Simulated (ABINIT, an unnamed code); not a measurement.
**Converging GW for SiC (Moissanite) in ABINIT**

What does each rung of G0W0 on SiC (Moissanite) cost, and what does it buy?

Calculated with ABINIT 10.8.3; PBE and many-body steps on it, plane waves.

## Step 1: The starting structure

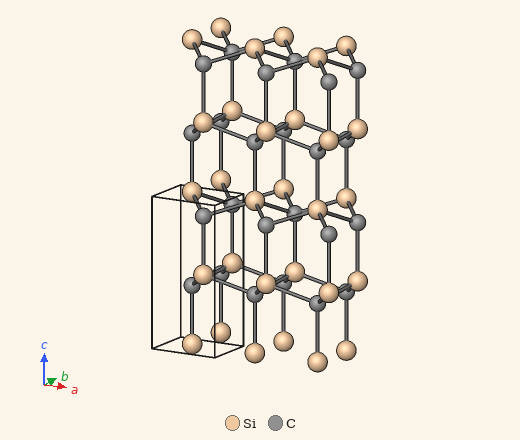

The starting structure, seen slightly off an axis (silicon light orange, carbon grey). 3×2×2 cells are drawn. Some periodic images of atoms are drawn too.

The cell and positions come from the Crystallography Open Database and are kept as given unless a step says otherwise.

## Step 2: Empty states on the mesh, 6×6×4 mesh, 553 bands

This step: ABINIT 10.8.3; DFT, PBE, plane waves, norm-conserving pseudopotentials.

The sums over transitions need many empty states on a uniform mesh; this step solves for them.

File run.abi:

```
acell 3*1.0 Angstrom
rprim 
  3.075999999976 0.000000000005 0.000000000000
  -1.537999999993 2.663894142018 0.000000000000
  0.000000000000 0.000000000000 5.048000000000
ntypat 2
znucl 14 6
natom 4
typat 1 1 2 2
xred 
  0.333333333333 0.666666666667 0.000000000000
  0.666666666667 0.333333333333 0.500000000000
  0.333333333333 0.666666666667 0.385000000000
  0.666666666667 0.333333333333 0.885000000000
pp_dirpath "pseudos"
pseudos "Si.upf, C.upf"
ecut 37
ngkpt 6 6 4
nshiftk 1
shiftk 0 0 0
kptopt 1
chksymbreak 0
irdden 1
istwfk *1
nband 553
prtvol 0
optdriver 6
gwr_task "HDIAGO"
paral_kgb 0
occopt 1
indata_prefix "in"
outdata_prefix "out"
tmpdata_prefix "tmp"
```

Started as:

```console
OMP_NUM_THREADS=1 mpirun -n 4 abinit run.abi > log
```

The program printed:

```text
.Version 10.8.3 of ABINIT. v10.8.2 released Aug 2026.

 Symmetries : space group P6_3 m c (#186); Bravais hP (primitive hexag.)
[... echo of the input left out ...]
== DATASET  1 ==================================================================
-   mpi_nproc: 4, omp_nthreads: 1 (-1 if OMP is not activated)

--- !DatasetInfo
iteration_state: {dtset: 1, }
dimensions: {natom: 4, nkpt: 21, mband: 553, nsppol: 1, nspinor: 1, nspden: 1, mpw: 3018, }
cutoff_energies: {ecut:  37.0, pawecutdg:  -1.0, }
[...]
Indirect band gap semiconductor
 Fundamental gap:     2.329 (eV)
   VBM:     7.139 (eV) at k: [ 0.0000E+00,  0.0000E+00,  0.0000E+00]
   CBM:     9.468 (eV) at k: [ 3.3333E-01,  3.3333E-01,  0.0000E+00]
 Direct gap:         4.083 (eV) at k: [ 5.0000E-01,  0.0000E+00,  0.0000E+00]

== END DATASET(S) ==============================================================
================================================================================

 -outvars: echo values of variables after computation  --------
           etotal      0.0000000000E+00
            nband         553
             nkpt          21
          spgroup         186
 [... the other variables as echoed above ...]

 Calculation completed.
```

The job ended after 84 s (4 MPI ranks of Intel Xeon Platinum 8488C (Sapphire Rapids), shared host; peak memory 2.3 GiB).

Numbers from this step:

- gap: 2.329 eV
- k of the valence top: 0, 0, 0
- k of the conduction bottom: 0.3333, 0.3333, 0
- least direct gap: 4.083 eV
- k points computed: 21
- lowest point of the top converged band, above the valence top: 296.1067 eV

On this mesh the gap is 2.329 eV.

The density comes from a self-consistent run that is not shown.

## Step 3: Screening, 6×6×4 mesh, 75 bands, screening to 133.3 eV

The RPA dielectric matrix is built and inverted for each q.

This step: RPA screening on PBE, plane waves, norm-conserving pseudopotentials.

run.abi, as its differences from that of step 2:

```diff
@@ -22,10 +22,11 @@
 chksymbreak 0
-irdden 1
 istwfk *1
-nband 553
-prtvol 0
-optdriver 6
-gwr_task "HDIAGO"
-paral_kgb 0
 occopt 1
+irdwfk 1
+optdriver 3
+nband 75
+ecuteps 4.9
+inclvkb 2
+awtr 1
+symchi 1
 indata_prefix "in"
```

The program printed:

```text
.Version 10.8.3 of ABINIT. v10.8.2 released Aug 2026.

 Symmetries : space group P6_3 m c (#186); Bravais hP (primitive hexag.)
[... echo of the input left out ...]
== DATASET  1 ==================================================================
-   mpi_nproc: 4, omp_nthreads: 1 (-1 if OMP is not activated)

--- !DatasetInfo
iteration_state: {dtset: 1, }
dimensions: {natom: 4, nkpt: 21, mband: 75, nsppol: 1, nspinor: 1, nspden: 1, mpw: 3018, }
cutoff_energies: {ecut:  37.0, pawecutdg:  -1.0, }
electrons: {nelect:   1.60000000E+01, charge:   0.00000000E+00, occopt:   1.00000000E+00, tsmear:   1.00000000E-02, }

 SCREENING: Calculation of the susceptibility and dielectric matrices

 Based on a program developped by R.W. Godby, V. Olevano, G. Onida, and L. Reining.
 Incorporated in ABINIT by V. Olevano, G.-M. Rignanese, and M. Torrent.
.Using double precision arithmetic ; gwpc =  8

[... cell and pseudopotentials left out ...]
--------------------------------------------------------------------------------

 ==== K-mesh for the wavefunctions ====
 Number of points in the irreducible wedge :    21
[... list of points left out ...]
 Together with 12 symmetry operations and time-reversal symmetry
 yields   144 points in the full Brillouin Zone.

 ==== Q-mesh for the screening function ====
 Number of points in the irreducible wedge :    21
[... list of points left out ...]
 Together with 12 symmetry operations and time-reversal symmetry
 yields   144 points in the full Brillouin Zone.

 setmesh: FFT mesh size selected  =    20x   20x   36
          total number of points  =        14400

 vcoul_init : cutoff-mode = AUXILIARY_FUNCTION
 q-points for optical limit:   1
     1)      0.000010    0.000020    0.000030

- screening: taking advantage of time-reversal symmetry
- Maximum band index for partially occupied states nbvw = 8
- Remaining bands to be divided among processors   nbcw = 67
- Number of bands treated by each node ~16

 Number of electrons calculated from density =   16.0000; Expected =   16.0000
 average of density, n =  0.057319
 r_s =    1.6089
 omega_plasma =   23.0944 [eV]

 calculating chi0 at frequencies [eV] :
  1    0.000000E+00    0.000000E+00
  2    0.000000E+00    2.309436E+01

--------------------------------------------------------------------------------
  q-point number  1        q = ( 0.000000, 0.000000, 0.000000) [r.l.u.]
--------------------------------------------------------------------------------
[... chi0 elements left out ...]
 For q-point:  0.000010 0.000020 0.000030
  dielectric constant =   6.8483
  dielectric constant without local fields =   7.4924

  Average fulfillment of the sum rule on Im[epsilon] for q-point    1 :     77.59  [%]
[... wings left out ...]
  q-point number  2        q = ( 0.166667, 0.000000, 0.000000) [r.l.u.]
--------------------------------------------------------------------------------
[... chi0 elements left out ...]
  Average fulfillment of the sum rule on Im[epsilon] for q-point    2 :     88.18  [%]

 [... 19 further q-points ...]
```

Wall time 45 s (4 MPI ranks); peak memory 0.9 GiB.

Numbers from this step:

| Quantity | Value |
| --- | --- |
| ε∞ with local fields, on this mesh, along the program's q direction | 6.848 |
| the same without local fields | 7.492 |
| plasma frequency | 23.09 eV |
| plane waves in the screening matrix | 135 |

Local fields lower ε∞ by 9 %.

## Step 4: 75 bands, 133.3 eV

The self-energy is evaluated for the states that the input lists, and the levels follow from it, in one-shot runs by the linearised quasiparticle equation.

This step: G0W0 on PBE, plane waves, norm-conserving pseudopotentials.

run.abi, as its differences from that of step 3:

```diff
@@ -25,8 +25,19 @@
 irdwfk 1
-optdriver 3
+optdriver 4
 nband 75
+gwcalctyp 0
+ecutsigx 37
+symsigma 1
+nkptgw 3
+kptgw 
+  0.0000000000 0.0000000000 0.0000000000
+  0.3333333333 0.3333333333 0.0000000000
+  0.5000000000 0.0000000000 0.0000000000
+bdgw 
+  6 10
+  7 10
+  7 10
 ecuteps 4.9
-inclvkb 2
-awtr 1
-symchi 1
+irdscr 1
+ppmodel 1
 indata_prefix "in"
```

The program printed:

```text
.Version 10.8.3 of ABINIT. v10.8.2 released Aug 2026.

 Symmetries : space group P6_3 m c (#186); Bravais hP (primitive hexag.)
[... echo of the input left out ...]
== DATASET  1 ==================================================================
-   mpi_nproc: 4, omp_nthreads: 1 (-1 if OMP is not activated)

--- !DatasetInfo
iteration_state: {dtset: 1, }
dimensions: {natom: 4, nkpt: 21, mband: 75, nsppol: 1, nspinor: 1, nspden: 1, mpw: 3018, }
cutoff_energies: {ecut:  37.0, pawecutdg:  -1.0, }
electrons: {nelect:   1.60000000E+01, charge:   0.00000000E+00, occopt:   1.00000000E+00, tsmear:   1.00000000E-02, }

 SIGMA: Calculation of the GW corrections

 Based on a program developped by R.W. Godby, V. Olevano, G. Onida, and L. Reining.
 Incorporated in ABINIT by V. Olevano, G.-M. Rignanese, and M. Torrent.
.Using double precision arithmetic ; gwpc =  8

[... cell and pseudopotentials left out ...]
--------------------------------------------------------------------------------

 ==== K-mesh for the wavefunctions ====
 Number of points in the irreducible wedge :    21
[... list of points left out ...]
 Together with 12 symmetry operations and time-reversal symmetry
 yields   144 points in the full Brillouin Zone.

 ==== Q-mesh for screening function ====
 Number of points in the irreducible wedge :    21
[... list of points left out ...]
 Together with 12 symmetry operations and time-reversal symmetry
 yields   144 points in the full Brillouin Zone.

 vcoul_init : cutoff-mode = AUXILIARY_FUNCTION
 q-points for optical limit:   1
     1)      0.000010    0.000020    0.000030
 setmesh: FFT mesh size selected  =    27x   27x   54
          total number of points  =        39366

 Number of electrons calculated from density =   16.0000; Expected =   16.0000
 average of density, n =  0.057319
 r_s =    1.6089
 omega_plasma =   23.0944 [eV]

 === KS Band Gaps ===
  >>>> For spin  1
   Minimum direct gap =   4.0829 [eV], located at k-point      :   0.5000  0.0000  0.0000
   Fundamental gap    =   2.3294 [eV], Top of valence bands at :   0.0000  0.0000  0.0000
                                       Bottom of conduction at :   0.3333  0.3333  0.0000
 SIGMA fundamental parameters:
 PLASMON POLE MODEL  1
 number of plane-waves for SigmaX                 2997
 number of plane-waves for SigmaC and W            135
 number of plane-waves for wavefunctions          2997
 number of bands                                    75
 number of independent spin polarizations            1
 number of spinorial components                      1
 number of k-points in IBZ                          21
 number of q-points in IBZ                          21
 number of symmetry operations                      12
 number of k-points in BZ                          144
 number of q-points in BZ                          144
 number of frequencies for dSigma/dE                 9
 frequency step for dSigma/dE [eV]                0.25
 number of omega for Sigma on real axis              0
 max omega for Sigma on real axis  [eV]           0.00
 zcut for avoiding poles [eV]                     0.10

 EPSILON^-1 parameters (SCR file):
 dimension of the eps^-1 matrix on file            135
 dimension of the eps^-1 matrix used               135
 number of plane-waves for wavefunctions          2997
 number of bands                                    75
 number of q-points in IBZ                          21
 number of frequencies                               2
 number of real frequencies                          1
 number of imag frequencies                          1

 matrix elements of self-energy operator (all in [eV])

 Perturbative Calculation

--- !SelfEnergy_ee
iteration_state: {dtset: 1, }
kpoint     : [   0.000,    0.000,    0.000, ]
spin       : 1
KS_gap     :    4.620
QP_gap     :    5.419
Delta_QP_KS:    0.800
data: !SigmaeeData |
     Band     E0 <VxcDFT>   SigX SigC(E0)      Z dSigC/dE  Sig(E)    E-E0       E
        6   6.864 -15.055 -17.694   2.373   0.795  -0.258 -15.266  -0.211   6.653
        7   6.864 -15.055 -17.694   2.373   0.795  -0.258 -15.266  -0.211   6.653
        8   7.139 -14.882 -17.276   2.159   0.796  -0.256 -15.069  -0.187   6.952
        9  11.758 -12.188  -7.007  -4.423   0.808  -0.238 -11.575   0.613  12.371
       10  13.157 -12.746  -7.214  -4.768   0.796  -0.256 -12.137   0.609  13.766

--- !SelfEnergy_ee
iteration_state: {dtset: 1, }
kpoint     : [   0.333,    0.333,    0.000, ]
spin       : 1
KS_gap     :    6.371
QP_gap     :    7.352
Delta_QP_KS:    0.981
data: !SigmaeeData |
     Band     E0 <VxcDFT>   SigX SigC(E0)      Z dSigC/dE  Sig(E)    E-E0       E
        7   3.097 -12.979 -16.874   3.081   0.783  -0.277 -13.617  -0.638   2.459
[...]
--- !SelfEnergy_ee
iteration_state: {dtset: 1, }
kpoint     : [   0.500,    0.000,    0.000, ]
spin       : 1
KS_gap     :    4.083
QP_gap     :    4.904
Delta_QP_KS:    0.821
data: !SigmaeeData |
     Band     E0 <VxcDFT>   SigX SigC(E0)      Z dSigC/dE  Sig(E)    E-E0       E
[...]
8   5.651 -14.535 -17.688   2.656   0.792  -0.263 -14.928  -0.394   5.257
        9   9.734 -10.592  -6.058  -4.015   0.822  -0.216 -10.165   0.427  10.161
       10  11.338 -11.767  -6.941  -4.066   0.811  -0.233 -11.150   0.617  11.955

== END DATASET(S) ==============================================================
================================================================================

 -outvars: echo values of variables after computation  --------
           etotal      0.0000000000E+00
            nband          75
             nkpt          21
          spgroup         186
 [... the other variables as echoed above ...]

 Calculation completed.
```

Wall time 8.9 s (4 MPI ranks); peak memory 0.84 GiB.

Numbers from this step:

```
G0W0 gap on the points computed              : 2.860 eV
starting gap on the mesh                     : 2.329 eV
k of the valence top                         : 0, 0, 0
k of the conduction bottom                   : 0.3333, 0.3333, 0
Z at the valence top                         : 0.796
Z at the conduction bottom                   : 0.826
least direct G0W0 gap on the computed points : 4.904 eV
```

The gap on the mesh goes from 2.33 eV to 2.86 eV, a correction of +0.53 eV.

## Step 5: Screening, 6×6×4 mesh, 227 bands, screening to 247.6 eV

This step: RPA screening on PBE, plane waves, norm-conserving pseudopotentials.

run.abi, as its differences from that of step 4:

```diff
@@ -25,19 +25,8 @@
 irdwfk 1
-optdriver 4
-nband 75
-gwcalctyp 0
-ecutsigx 37
-symsigma 1
-nkptgw 3
-kptgw 
-  0.0000000000 0.0000000000 0.0000000000
-  0.3333333333 0.3333333333 0.0000000000
-  0.5000000000 0.0000000000 0.0000000000
-bdgw 
-  6 10
-  7 10
-  7 10
-ecuteps 4.9
-irdscr 1
-ppmodel 1
+optdriver 3
+nband 227
+ecuteps 9.1
+inclvkb 2
+awtr 1
+symchi 1
 indata_prefix "in"
```

The program printed:

```text
.Version 10.8.3 of ABINIT. v10.8.2 released Aug 2026.

 Symmetries : space group P6_3 m c (#186); Bravais hP (primitive hexag.)
[... echo of the input left out ...]
== DATASET  1 ==================================================================
-   mpi_nproc: 4, omp_nthreads: 1 (-1 if OMP is not activated)

--- !DatasetInfo
iteration_state: {dtset: 1, }
dimensions: {natom: 4, nkpt: 21, mband: 227, nsppol: 1, nspinor: 1, nspden: 1, mpw: 3018, }
cutoff_energies: {ecut:  37.0, pawecutdg:  -1.0, }
electrons: {nelect:   1.60000000E+01, charge:   0.00000000E+00, occopt:   1.00000000E+00, tsmear:   1.00000000E-02, }

 SCREENING: Calculation of the susceptibility and dielectric matrices

 Based on a program developped by R.W. Godby, V. Olevano, G. Onida, and L. Reining.
 Incorporated in ABINIT by V. Olevano, G.-M. Rignanese, and M. Torrent.
.Using double precision arithmetic ; gwpc =  8

[... cell and pseudopotentials left out ...]
--------------------------------------------------------------------------------

 ==== K-mesh for the wavefunctions ====
 Number of points in the irreducible wedge :    21
[... list of points left out ...]
 Together with 12 symmetry operations and time-reversal symmetry
 yields   144 points in the full Brillouin Zone.

 ==== Q-mesh for the screening function ====
 Number of points in the irreducible wedge :    21
[... list of points left out ...]
 Together with 12 symmetry operations and time-reversal symmetry
 yields   144 points in the full Brillouin Zone.

 setmesh: FFT mesh size selected  =    24x   24x   40
          total number of points  =        23040

 vcoul_init : cutoff-mode = AUXILIARY_FUNCTION
 q-points for optical limit:   1
     1)      0.000010    0.000020    0.000030

- screening: taking advantage of time-reversal symmetry
- Maximum band index for partially occupied states nbvw = 8
- Remaining bands to be divided among processors   nbcw = 219
- Number of bands treated by each node ~54

 Number of electrons calculated from density =   16.0000; Expected =   16.0000
 average of density, n =  0.057319
 r_s =    1.6089
 omega_plasma =   23.0944 [eV]

 calculating chi0 at frequencies [eV] :
  1    0.000000E+00    0.000000E+00
  2    0.000000E+00    2.309436E+01

--------------------------------------------------------------------------------
  q-point number  1        q = ( 0.000000, 0.000000, 0.000000) [r.l.u.]
--------------------------------------------------------------------------------
[... chi0 elements left out ...]
 For q-point:  0.000010 0.000020 0.000030
  dielectric constant =   6.8433
  dielectric constant without local fields =   7.4946

  Average fulfillment of the sum rule on Im[epsilon] for q-point    1 :     93.90  [%]
[... wings left out ...]
  q-point number  2        q = ( 0.166667, 0.000000, 0.000000) [r.l.u.]
--------------------------------------------------------------------------------
[... chi0 elements left out ...]
  Average fulfillment of the sum rule on Im[epsilon] for q-point    2 :     96.17  [%]

 [... 19 further q-points ...]
```

Elapsed: 6.6 min, on 4 MPI ranks; peak memory 2.6 GiB; 26 min of CPU time.

Numbers from this step:

```
ε∞ with local fields, on this mesh, along the program's q direction : 6.843
the same without local fields                                       : 7.495
plasma frequency                                                    : 23.09 eV
plane waves in the screening matrix                                 : 373
```

(Part 1 of 2 ends here.)

[Paths, hosts, dates, memory and timing lines, banners, echoed tables and standing remarks are left out of the program output.]

[Logs are printed without paths, hosts, clocks, repeated set-up lines and the standing remarks that a program may print on its own settings, such as how far it seeks lower states.]

[Runs of the session that timed out or met a known fault of the program may be left out.]

[Hosts, paths, dates, database ids (printed as entryN), source tags and the programs' standing remarks are cut or masked in the printed files.]

[G0W0 gaps are taken among the corrected bands and points alone; a level outside them can change the order at an edge.]

[Where the unnamed code stands beside ABINIT at settings called matched, ABINIT's density can come from a denser mesh and the files from another edition; pairs whose starting gaps differed by over 0.03 eV were left out, so agreement reads better than it is.]
